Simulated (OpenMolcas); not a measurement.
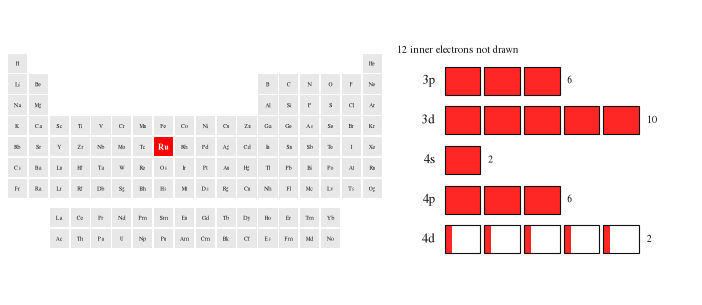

Left, the place of ruthenium in the periodic table; right, the outer shells of the leading configuration of the lowest level: a box for each of the 2l + 1 orbitals, shaded by the share of the shell that is filled, with the electron count at the right.

## Run report: Ru⁶⁺, multiconfigurational calculation

System: Ru⁶⁺.
Method: state-averaged SS-CASPT2, IPEA shift 0.4, sigma1 shift 0.05 hartree, active space 2 electrons in the shell 4d, basis ANO-RCC-VQZP, X2C scalar Hamiltonian, spin-orbit coupling by RASSI with atomic mean-field integrals (OpenMolcas).

### Log (extracts)
```
--- CASPT2 ---
Orbital specifications:
      -----------------------

      Symmetry species                           1   2
                                                ag  au
      Frozen orbitals                            9   9
      Inactive orbitals                          0   0
      Active orbitals                            5   0
      Secondary orbitals                        37  44
      Deleted orbitals                           0   0
      Number of basis functions                 51  53
Type of calculation                        MS-CASPT2
      Fock operator                              state-specific
      IPEA shift                                 0.40
      Real shift                                 0.00
      Imaginary shift                            0.00
      Sigma^1 regularizer                        0.05
      The input orbitals will be transformed to quasi-canonical
Reference energy:       -4519.5501567771
      E2 (Non-variational):      -0.0056450175
      Shift correction:           0.0000000006
      E2 (Variational):          -0.0056450169
      Total energy:           -4519.5558017940
      Residual norm:              0.0000000724
      Reference weight:           0.99885
      Contributions to the CASPT2 correlation energy
      Active & Virtual Only:         -0.0056450175
      One Inactive Excited:           0.0000000000
      Two Inactive Excited:           0.0000000000
Reference energy:       -4519.5501567771
      E2 (Non-variational):      -0.0056367301
      Shift correction:           0.0000000006
      E2 (Variational):          -0.0056367294
      Total energy:           -4519.5557935065
      Residual norm:              0.0000000731
      Reference weight:           0.99885
      Contributions to the CASPT2 correlation energy
      Active & Virtual Only:         -0.0056367301
      One Inactive Excited:           0.0000000000
      Two Inactive Excited:           0.0000000000
::    CASPT2 Root  1     Total energy:  -4519.55580179
::    CASPT2 Root  2     Total energy:  -4519.55579351
::    CASPT2 Root  3     Total energy:  -4519.55560669
::    CASPT2 Root  4     Total energy:  -4519.55579766
::    CASPT2 Root  5     Total energy:  -4519.55570793
::    CASPT2 Root  6     Total energy:  -4519.55585575
::    CASPT2 Root  7     Total energy:  -4519.55585797
::    CASPT2 Root  8     Total energy:  -4519.49183780
::    CASPT2 Root  9     Total energy:  -4519.49183779
::    CASPT2 Root 10     Total energy:  -4519.49183780
::    MS-CASPT2 Root  1     Total energy:  -4519.55585811
::    MS-CASPT2 Root  2     Total energy:  -4519.55585586
::    MS-CASPT2 Root  3     Total energy:  -4519.55580194
::    MS-CASPT2 Root  4     Total energy:  -4519.55579763
::    MS-CASPT2 Root  5     Total energy:  -4519.55579349
::    MS-CASPT2 Root  6     Total energy:  -4519.55570769
::    MS-CASPT2 Root  7     Total energy:  -4519.55560661
::    MS-CASPT2 Root  8     Total energy:  -4519.49183780
::    MS-CASPT2 Root  9     Total energy:  -4519.49183779
::    MS-CASPT2 Root 10     Total energy:  -4519.49183779
--- CASPT2 ---
Orbital specifications:
      -----------------------

      Symmetry species                           1   2
                                                ag  au
      Frozen orbitals                            9   9
      Inactive orbitals                          0   0
      Active orbitals                            5   0
      Secondary orbitals                        37  44
      Deleted orbitals                           0   0
      Number of basis functions                 51  53
Type of calculation                        MS-CASPT2
      Fock operator                              state-specific
      IPEA shift                                 0.40
      Real shift                                 0.00
      Imaginary shift                            0.00
      Sigma^1 regularizer                        0.05
      The input orbitals will be transformed to quasi-canonical
Reference energy:       -4519.4871319878
      E2 (Non-variational):      -0.0166453070
      Shift correction:           0.0000000012
      E2 (Variational):          -0.0166453057
      Total energy:           -4519.5037772935
      Residual norm:              0.0000000731
      Reference weight:           0.99617
      Contributions to the CASPT2 correlation energy
      Active & Virtual Only:         -0.0166453070
      One Inactive Excited:           0.0000000000
      Two Inactive Excited:           0.0000000000
Reference energy:       -4519.4871319878
      E2 (Non-variational):      -0.0166453345
      Shift correction:           0.0000000013
      E2 (Variational):          -0.0166453332
      Total energy:           -4519.5037773210
      Residual norm:              0.0000000790
      Reference weight:           0.99617
      Contributions to the CASPT2 correlation energy
      Active & Virtual Only:         -0.0166453345
      One Inactive Excited:           0.0000000000
      Two Inactive Excited:           0.0000000000
::    CASPT2 Root  1     Total energy:  -4519.50377729
::    CASPT2 Root  2     Total energy:  -4519.50377732
::    CASPT2 Root  3     Total energy:  -4519.50377730
::    CASPT2 Root  4     Total energy:  -4519.50377729
::    CASPT2 Root  5     Total energy:  -4519.50377728
::    CASPT2 Root  6     Total energy:  -4519.46547235
::    CASPT2 Root  7     Total energy:  -4519.46566915
::    CASPT2 Root  8     Total energy:  -4519.46549674
::    CASPT2 Root  9     Total energy:  -4519.46568059
::    CASPT2 Root 10     Total energy:  -4519.46552135
::    CASPT2 Root 11     Total energy:  -4519.46542705
::    CASPT2 Root 12     Total energy:  -4519.46536371
::    CASPT2 Root 13     Total energy:  -4519.46565551
::    CASPT2 Root 14     Total energy:  -4519.46553380
::    CASPT2 Root 15     Total energy:  -4519.35774393
::    MS-CASPT2 Root  1     Total energy:  -4519.50377733
::    MS-CASPT2 Root  2     Total energy:  -4519.50377732
::    MS-CASPT2 Root  3     Total energy:  -4519.50377730
::    MS-CASPT2 Root  4     Total energy:  -4519.50377728
::    MS-CASPT2 Root  5     Total energy:  -4519.50377728
::    MS-CASPT2 Root  6     Total energy:  -4519.46568415
::    MS-CASPT2 Root  7     Total energy:  -4519.46567172
::    MS-CASPT2 Root  8     Total energy:  -4519.46565755
::    MS-CASPT2 Root  9     Total energy:  -4519.46554598
::    MS-CASPT2 Root 10     Total energy:  -4519.46552239
::    MS-CASPT2 Root 11     Total energy:  -4519.46548710
::    MS-CASPT2 Root 12     Total energy:  -4519.46546833
::    MS-CASPT2 Root 13     Total energy:  -4519.46542521
::    MS-CASPT2 Root 14     Total energy:  -4519.46535781
::    MS-CASPT2 Root 15     Total energy:  -4519.35774392
```

### Spin-orbit levels, grouped by J and assigned

| Configuration | Level | E (eV) | LS purity (%) | Landé g |
| --- | --- | --- | --- | --- |
| 4d² | ³F₂ | 0 | 97 | 0.674 |
| 4d² | ³F₃ | 0.3246 | 100 | 1.084 |
| 4d² | ³F₄ | 0.6807 | 99 | 1.249 |
| 4d² | ¹D₂ | 1.740 | 77 | 1.099 |
| 4d² | ³P₀ | 1.918 | 99 | – |
| 4d² | ³P₁ | 2.064 | 100 | 1.501 |
| 4d² | ³P₂ | 2.389 | 79 | 1.394 |
| 4d² | ¹G₄ | 2.889 | 99 | 1.002 |
| 4d² | ¹S₀ | 5.859 | 99 | – |

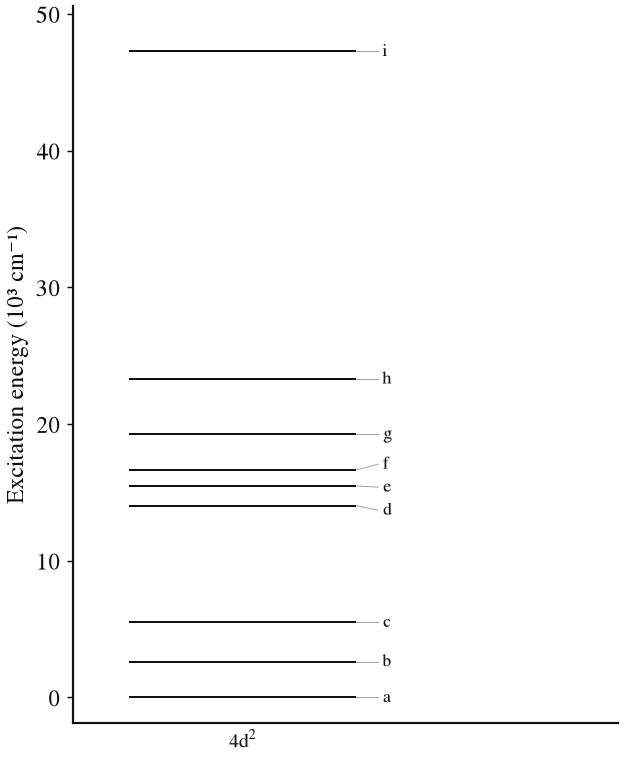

The lowest computed levels of Ru VII (Ru⁶⁺), 9 of them lettered. a: 4d² ³F₂ at 0; b: 4d² ³F₃ at 2,620 cm⁻¹; c: 4d² ³F₄ at 5,490 cm⁻¹; d: 4d² ¹D₂ at 14,000 cm⁻¹; e: 4d² ³P₀ at 15,500 cm⁻¹; f: 4d² ³P₁ at 16,700 cm⁻¹; g: 4d² ³P₂ at 19,300 cm⁻¹; h: 4d² ¹G₄ at 23,300 cm⁻¹; i: 4d² ¹S₀ at 47,300 cm⁻¹.

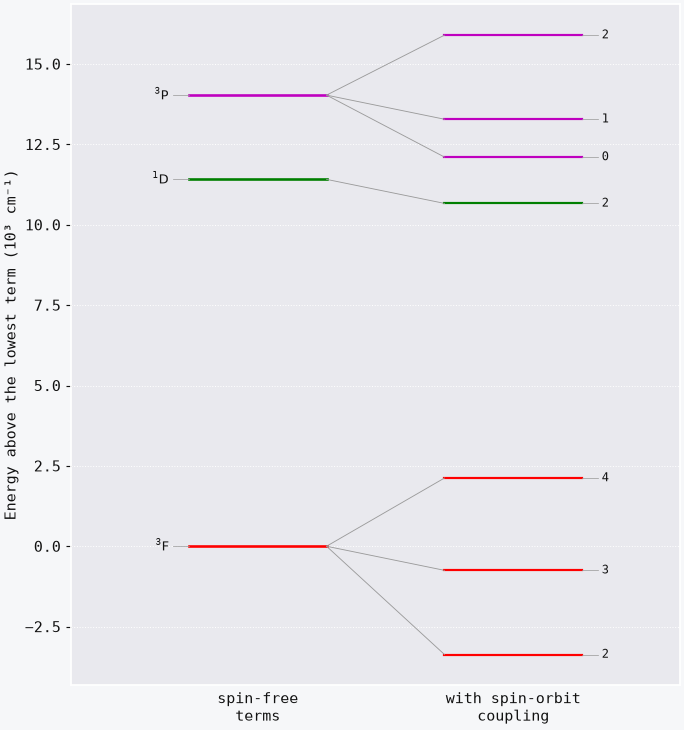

Terms of Ru⁶⁺ without and with spin-orbit coupling; numbers at the right are J. ³F (at 0) splits over 5,490 cm⁻¹ into J = 2, 3, 4 from the bottom up (normal); ¹D (at 11,400 cm⁻¹) gives the one level J = 2; ³P (at 14,000 cm⁻¹) splits over 3,790 cm⁻¹ into J = 0, 1, 2 from the bottom up (normal). The ground level lies 3,370 cm⁻¹ below the lowest term.

### Input file
```
&GATEWAY
Coord
1

Ru 0.0 0.0 0.0
Basis=ANO-RCC-VQZP
Group=XYZ
NoMove
AngMom=0.0 0.0 0.0
AMFI
RX2C
&SEWARD
&RASSCF
FileOrb=start.orb
Symmetry=1
Spin=3
nActEl=2 0 0
Inactive=9 9
Ras2=5 0
CIRoot=10 10 1
SDav=10
CIMx=300
Iter=120 100
PrWF=0.3
OrbListing=Nothing
MaxOrb=0
Atom
>>> COPY $Project.JobIph JOB001
&RASSCF
FileOrb=start.orb
Symmetry=1
Spin=1
nActEl=2 0 0
Inactive=9 9
Ras2=5 0
CIRoot=15 15 1
SDav=15
CIMx=300
Iter=120 100
PrWF=0.3
OrbListing=Nothing
MaxOrb=0
Atom
>>> COPY $Project.JobIph JOB002
&RASSI
NrOfJobIphs=2 10 15
1 2 3 4 5 6 7 8 9 10
1 2 3 4 5 6 7 8 9 10 11 12 13 14 15
IphNames
JOB001
JOB002
EJob
SpinOrbit
DIPRint=1.0
SOCoupling=1000.0
Subsets=2
MEES
Property=10
'ANGMOM' 1 'ANGMOM' 2 'ANGMOM' 3 'MLTPL  1' 1 'MLTPL  1' 2 'MLTPL  1' 3
'AMFI' 1 'AMFI' 2 'AMFI' 3 'MLTPL  2' 6
SOProperty=3
'ANGMOM' 1 'ANGMOM' 2 'ANGMOM' 3
>>> COPY JOB001 $Project.JobIph
&CASPT2
Multistate=10 1 2 3 4 5 6 7 8 9 10
Frozen=9 9
IPEA=0.4
Sig1=0.05
MaxIter=60
WThr=0.0 0.3 0.05
PrWF=0.5
NoMix
>>> COPY JOB002 $Project.JobIph
&CASPT2
Multistate=15 1 2 3 4 5 6 7 8 9 10 11 12 13 14 15
Frozen=9 9
IPEA=0.4
Sig1=0.05
MaxIter=60
WThr=0.0 0.3 0.05
PrWF=0.5
NoMix
```

The file start.orb holds starting orbitals from an earlier step. A driver script formed the levels outside the program, from RASSI's spin-orbit matrix and the CASPT2 energies (for multi-state variants, the effective Hamiltonian), averaged over the components of each term or state. The log and the time are those of the CASPT2 step.

Run as:
```bash
OMP_NUM_THREADS=1 MOLCAS_MEM=2252 MOLCAS_PROJECT=a pymolcas a.inp > a.log  # once for each step of the input, in one work folder
```

### Summary

- outcome: converged
- lowest level: 4d² ³F₂
- first excited level: 4d² ³F₃, 2,618 cm⁻¹
- energy of the lowest spin-free term: −4519.55577 hartree
- energy of the lowest spin-orbit level: −4519.57112 hartree
- CASPT2 correlation energy: −0.0056 hartree
- largest spread among components of a term: 69.5 cm⁻¹
- lowest reference weight: 0.990
- hardware: 1 thread of Arm Neoverse V2, 24 GiB of memory available, shared host
- wall time: 4.3 s

### Remarks

The components of ¹G, which symmetry makes degenerate, are split by 70 cm⁻¹ in CASPT2, and those of 1 more by over 50 cm⁻¹. This is an artefact; the levels of such states rest on averages and are uncertain by about as much. The run is of multi-state type; this report uses its single-state energies. To bear in mind: only configurations of the active space are included.
